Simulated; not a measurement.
## GaN (F-43m): optical mode 1 T2, singlet against strain, fitted and tested on a withheld row

System: GaN (F-43m), 1 N and 1 Ga in the cell. From the study “GaN (F-43m) under biaxial strain in the (001) plane”.

Method: DFT LDA, scalar-relativistic, plane waves, PAW; PAW set soft_1. Settings shared by all rows: cutoff 420 eV. With the field response the log warns that the k mesh is coarse for the force constants too, so the frequencies are to be taken as unconverged. These are harmonic frequencies at zero temperature: anharmonic shifts, linewidths and thermal expansion are left out. The PAW files were made for PBE; the program adapts parts of them to the functional of the run, but their partial waves stay those of PBE, an approximation that was not tested in this session. Only the zone centre was solved, so an instability at another wavevector cannot show here.

Without the LO-TO term; optical modes are counted from below at rest and tracked from member to member by their patterns, and modes that stay within 0.3 cm⁻¹ of each other stand once; labels, where given, are those at rest; the edges not held and the atoms are relaxed in each cell.

The table, with one value held back:

```
strain (%)  optical mode 1 T2, singlet (cm⁻¹)
        -4                             603.56
        -3                             590.25
        -2                             577.31
        -1                                  ?
         0                             552.51
         1                             540.64
         2                             529.09
         3                             517.85
         4                             506.87
```

Fit the rows given and predict the optical mode 1 T2, singlet at strain = -1 %.

**Law.** A mode that keeps its pattern shifts smoothly with strain, linearly at first; a cubic holds the slope and its change. In symbols, ω = c0 + c1 x + c2 x² + c3 x³, x in %, with optical mode 1 T2, singlet in cm⁻¹.

**Fit.** Least squares on 8 rows gives c0 = 552.521, c1 = -12.0438, c2 = 0.16877 and c3 = -0.0026369.

| strain (%) | computed | fit | computed − fit |
| --- | --- | --- | --- |
| -4 | 603.56 | 603.565 | -0.005 |
| -3 | 590.25 | 590.243 | 0.007 |
| -2 | 577.31 | 577.305 | 0.005 |
| 0 | 552.51 | 552.521 | -0.011 |
| 1 | 540.64 | 540.643 | -0.003 |
| 2 | 529.09 | 529.087 | 0.003 |
| 3 | 517.85 | 517.837 | 0.013 |
| 4 | 506.87 | 506.877 | -0.007 |

At zero strain the mode shifts by -12 cm⁻¹, or -2.18 %, for each percent of strain.

**Prediction.** At strain = -1 % the law predicts 564.736 cm⁻¹. The computed value is 564.72 cm⁻¹, 0.016 below the prediction (under 0.1 % of it). The row lies between fitted rows, so this is an interpolation. The miss is 2.1 times the rms residual of the fit, 0.008.

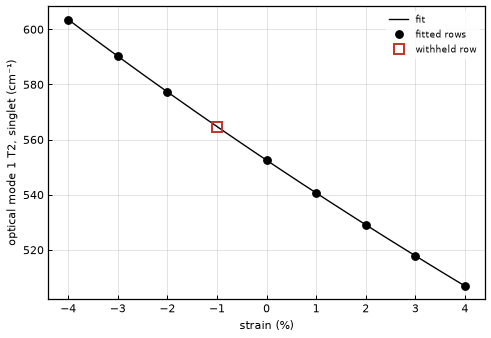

The rows, the fitted law and the withheld row.

Wall times in the study that this comes from, which may hold more runs than are used here (LDA, GaN, 2 atoms, cutoff 420 eV), all on 4 threads of Intel Xeon at 2.70GHz, shared host:

| run | k-mesh | runs | wall time |
| --- | --- | --- | --- |
| cell relaxation | 10×10×10 | 1 | 7.2 s |
| cell relaxation | 12×12×12 | 9 | 2.4 to 18 s each |
| DFPT phonons | 12×12×12 | 9 | 28 to 87 s each |

[Logs are printed without paths, hosts, clocks, repeated set-up lines and the standing remarks that a program may print on its own settings, such as how far it seeks lower states.]

[Hosts, paths, dates, database ids (printed as entryN), source tags and the programs' standing remarks are cut or masked in the printed files.]
